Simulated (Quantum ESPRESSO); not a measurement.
# How biaxial strain moves the moments of SrMn2P2, part 2 of 2

Wanted: the trend of the moments of SrMn2P2 with biaxial strain.

Quantum ESPRESSO 7.5; PBE; plane waves with GBRV 1.5 PBE potentials, no spin-orbit coupling.

So far, absolute magnetization (μB): step 2 (biaxial 0.96, ferro ++) 4.04; step 3 (antiferromagnetic, Kohn–Sham states 34, start moments [0.0 …) 4.74.

## 4. Biaxial 0.96, no spin polarisation

Input file pw.in:

```
&CONTROL
  calculation = 'scf'
  prefix = 'pwscf'
  outdir = './tmp'
  pseudo_dir = './pseudo'
  disk_io = 'nowf'
  tprnfor = .true.
  tstress = .true.
/
&SYSTEM
  ibrav = 0
  celldm(1) = 8
  nat = 5
  ntyp = 3
  ecutwfc = 40
  ecutrho = 280
  nbnd = 34
  occupations = 'smearing'
  smearing = 'fd'
  degauss = 0.00367493
/
&ELECTRONS
  conv_thr = 1d-08
  electron_maxstep = 150
  mixing_beta = 0.3
/
ATOMIC_SPECIES
Sr     87.6200 sr_pbe_v1.uspp.F.UPF
Mn     54.9380 mn_pbe_v1.5.uspp.F.UPF
P      30.9738 p_pbe_v1.5.uspp.F.UPF
CELL_PARAMETERS alat
   0.8734449551881    0.0000000000000    0.0000000000000
  -0.4367224775952    0.7564255200058    0.0000000000000
   0.0000000000000    0.0000000000000    1.6832137829217
ATOMIC_POSITIONS crystal
Sr      0.0000000000    0.0000000000    0.0000000000
Mn      0.6666666700    0.3333333300    0.3877740000
Mn      0.3333333300    0.6666666700    0.6122260000
P       0.6666666700    0.3333333300    0.7059410000
P       0.3333333300    0.6666666700    0.2940590000
K_POINTS automatic
8 8 4 0 0 0
```

Run with:

```sh
OMP_NUM_THREADS=1 mpirun -n 2 pw.x -nk 2 -in pw.in > pw.out
```

Log:

```text
     [... lines left out ...]
Program PWSCF v.7.5 starts
     [... lines left out ...]
     number of atoms/cell      =            5
     [... lines left out ...]
     number of electrons       =        50.00
     number of Kohn-Sham states=           34
     kinetic-energy cutoff     =      40.0000  Ry
     charge density cutoff     =     280.0000  Ry
     scf convergence threshold =      1.0E-08
     [... lines left out ...]
     12 Sym. Ops., with inversion, found
     [... lines left out ...]
     number of k points=    35  Fermi-Dirac smearing, width (Ry)=  0.0037
     [... lines left out ...]
     iteration # 12     ecut=    40.00 Ry     beta= 0.30
     [... lines left out ...]
     the Fermi energy is    12.0203 ev
!    total energy              =    -523.79660248 Ry
     estimated scf accuracy    <          2.6E-09 Ry
     smearing contrib. (-TS)   =      -0.00473905 Ry
     [... lines left out ...]
     convergence has been achieved in  12 iterations
     [... lines left out ...]
     Total force =     0.040386     Total SCF correction =     0.000022
     [... lines left out ...]
          total   stress  (Ry/bohr**3)                   (kbar)     P=       34.09
     [... lines left out ...]
```

Elapsed: 27 s, on 2 MPI ranks of Intel Xeon 6975P-C (Granite Rapids), shared host; peak memory 0.23 GiB; 54 s of CPU time.

Read from the output:

| Quantity | Value |
| --- | --- |
| smearing term TS | 0.06448 eV |
| pressure | 3.409 GPa |
| final state | non-magnetic (no spin polarisation) |

## 5. Biaxial 1.04, ferro ++

pw.in, as its differences from that of step 4:

```diff
@@ -16,3 +16,3 @@
   ecutrho = 280
-  nbnd = 34
+  nbnd = 38
   occupations = 'smearing'
@@ -20,2 +20,6 @@
   degauss = 0.00367493
+  nspin = 2
+  starting_magnetization(1) = 0
+  starting_magnetization(2) = 0.2333
+  starting_magnetization(3) = 0
 /
@@ -31,4 +35,4 @@
 CELL_PARAMETERS alat
-   0.8734449551881    0.0000000000000    0.0000000000000
-  -0.4367224775952    0.7564255200058    0.0000000000000
+   0.9462320347881    0.0000000000000    0.0000000000000
+  -0.4731160173929    0.8194609800043    0.0000000000000
    0.0000000000000    0.0000000000000    1.6832137829217
```

Log:

```text
     [... lines left out ...]
Program PWSCF v.7.5 starts
     [... lines left out ...]
     number of atoms/cell      =            5
     [... lines left out ...]
     number of electrons       =        50.00
     number of Kohn-Sham states=           38
     kinetic-energy cutoff     =      40.0000  Ry
     charge density cutoff     =     280.0000  Ry
     scf convergence threshold =      1.0E-08
     [... lines left out ...]
     12 Sym. Ops., with inversion, found
     [... lines left out ...]
     number of k points=    35  Fermi-Dirac smearing, width (Ry)=  0.0037
     [... lines left out ...]
     iteration # 14     ecut=    40.00 Ry     beta= 0.30
     [... lines left out ...]
     Magnetic moment per site  (integrated on atomic sphere of radius R)
     atom   1 (R=0.304)  charge=  8.1158  magn=  0.0007
     atom   2 (R=0.221)  charge= 12.7816  magn=  2.3348
     atom   3 (R=0.221)  charge= 12.7816  magn=  2.3348
     atom   4 (R=0.221)  charge=  2.6218  magn= -0.1024
     atom   5 (R=0.221)  charge=  2.6218  magn= -0.1024
     [... lines left out ...]
     the Fermi energy is     9.9271 ev
!    total energy              =    -523.82266981 Ry
     estimated scf accuracy    <          6.6E-09 Ry
     smearing contrib. (-TS)   =      -0.00211846 Ry
     [... lines left out ...]
     total magnetization       =     4.93 Bohr mag/cell
     absolute magnetization    =     5.60 Bohr mag/cell
     convergence has been achieved in  14 iterations
     [... lines left out ...]
     Total force =     0.016354     Total SCF correction =     0.000172
     [... lines left out ...]
          total   stress  (Ry/bohr**3)                   (kbar)     P=      -47.43
     [... lines left out ...]
```

It took 57 s on 2 MPI ranks; peak memory 0.46 GiB.

This step gave:

```
smearing term TS       : 0.02882 eV
pressure               : -4.743 GPa
magnetization          : 4.93 μB
absolute magnetization : 5.601 μB
final state            : ferromagnetic
largest moment         : 2.335 μB
```

## 6. All points

The runs not shown differ from these in the moved quantity alone.

States, by row:

```
biaxial       ferro ++       antiferro +-  no spin polarisation
   0.96  ferromagnetic  antiferromagnetic          non-magnetic
   0.98  ferromagnetic  antiferromagnetic          non-magnetic
      1  ferromagnetic  antiferromagnetic          non-magnetic
   1.02  ferromagnetic  antiferromagnetic          non-magnetic
   1.04  ferromagnetic  antiferromagnetic          non-magnetic
```

The largest site moment by biaxial:

| biaxial (factor) | ferro ++ (μB) | antiferro +- (μB) |
| --- | --- | --- |
| 0.9600 | 1.70 | 1.98 |
| 0.9800 | 1.86 | 2.33 |
| 1.0000 | 2.03 | 2.60 |
| 1.0200 | 2.20 | 2.80 |
| 1.0400 | 2.33 | 2.97 |

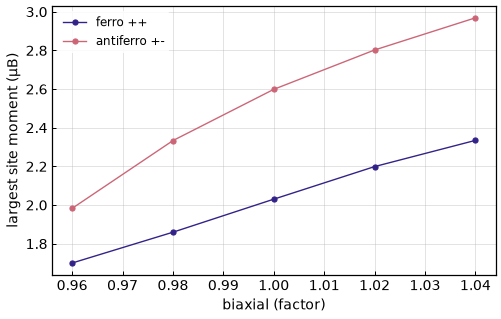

Largest site moment, plotted against biaxial.

Energy less that of the parallel start against biaxial; values in meV a seeded atom:

| biaxial (factor) | antiferro +- | no spin polarisation |
| --- | --- | --- |
| 0.9600 | 60.5 | 158 |
| 0.9800 | 2.88 | 201 |
| 1.0000 | -69.0 | 251 |
| 1.0200 | -145 | 308 |
| 1.0400 | -222 | 373 |

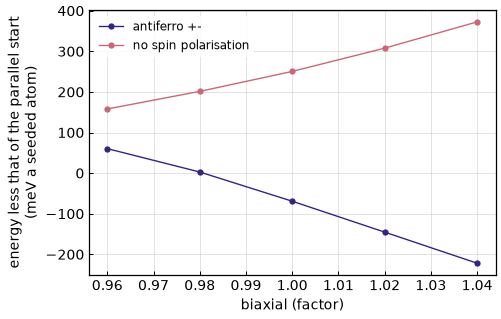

Energy less that of the parallel start, plotted against biaxial.

Energy over the lowest against biaxial; values in meV an atom:

| biaxial (factor) | ferro ++ | antiferro +- | no spin polarisation |
| --- | --- | --- | --- |
| 0.9600 | 96.4 | 121 | 160 |
| 0.9800 | 66.9 | 68.1 | 148 |
| 1.0000 | 58.4 | 30.8 | 159 |
| 1.0200 | 66.6 | 8.56 | 190 |
| 1.0400 | 88.7 | 0 | 238 |

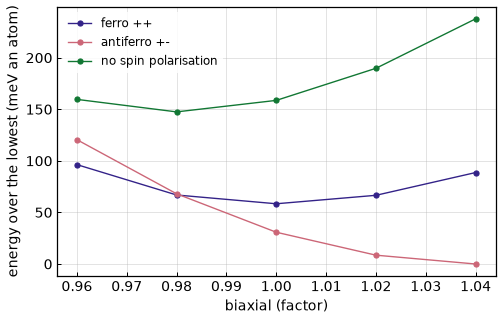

Energy over the lowest, plotted against biaxial.

## 7. Outcome

| Property | Result |
| --- | --- |
| moment, parallel start | 1.70 to 2.33 μB |
| states met from these starts | antiferromagnetic and ferromagnetic |

The moment of the parallel start goes from 1.70 μB at 0.96 to 2.33 μB at 1.04. The net moment of the cell goes from 3.55 to 4.93 μB. The radius of the spheres follows the nearest distance, so part of the change of the site moments is the spheres'. The largest moment of the start antiferro +- lies between 1.98 and 2.97 μB. The start antiferro +- crosses the parallel one in energy within the series: it lies lower at 1, 1.02 and 1.04.

[Logs and program files are shortened in this print: banners, set-up blocks, solver, clock and traceback lines can be left out without a mark of their own.]

[Logs are printed without paths, hosts, clocks, repeated set-up lines and the standing remarks that a program may print on its own settings, such as how far it seeks lower states.]

[Hosts, paths, dates, database ids (printed as entryN), source tags and the programs' standing remarks are cut or masked in the printed files.]

[Where a cell is said to come from a database of computed structures, the database is the Materials Project.]
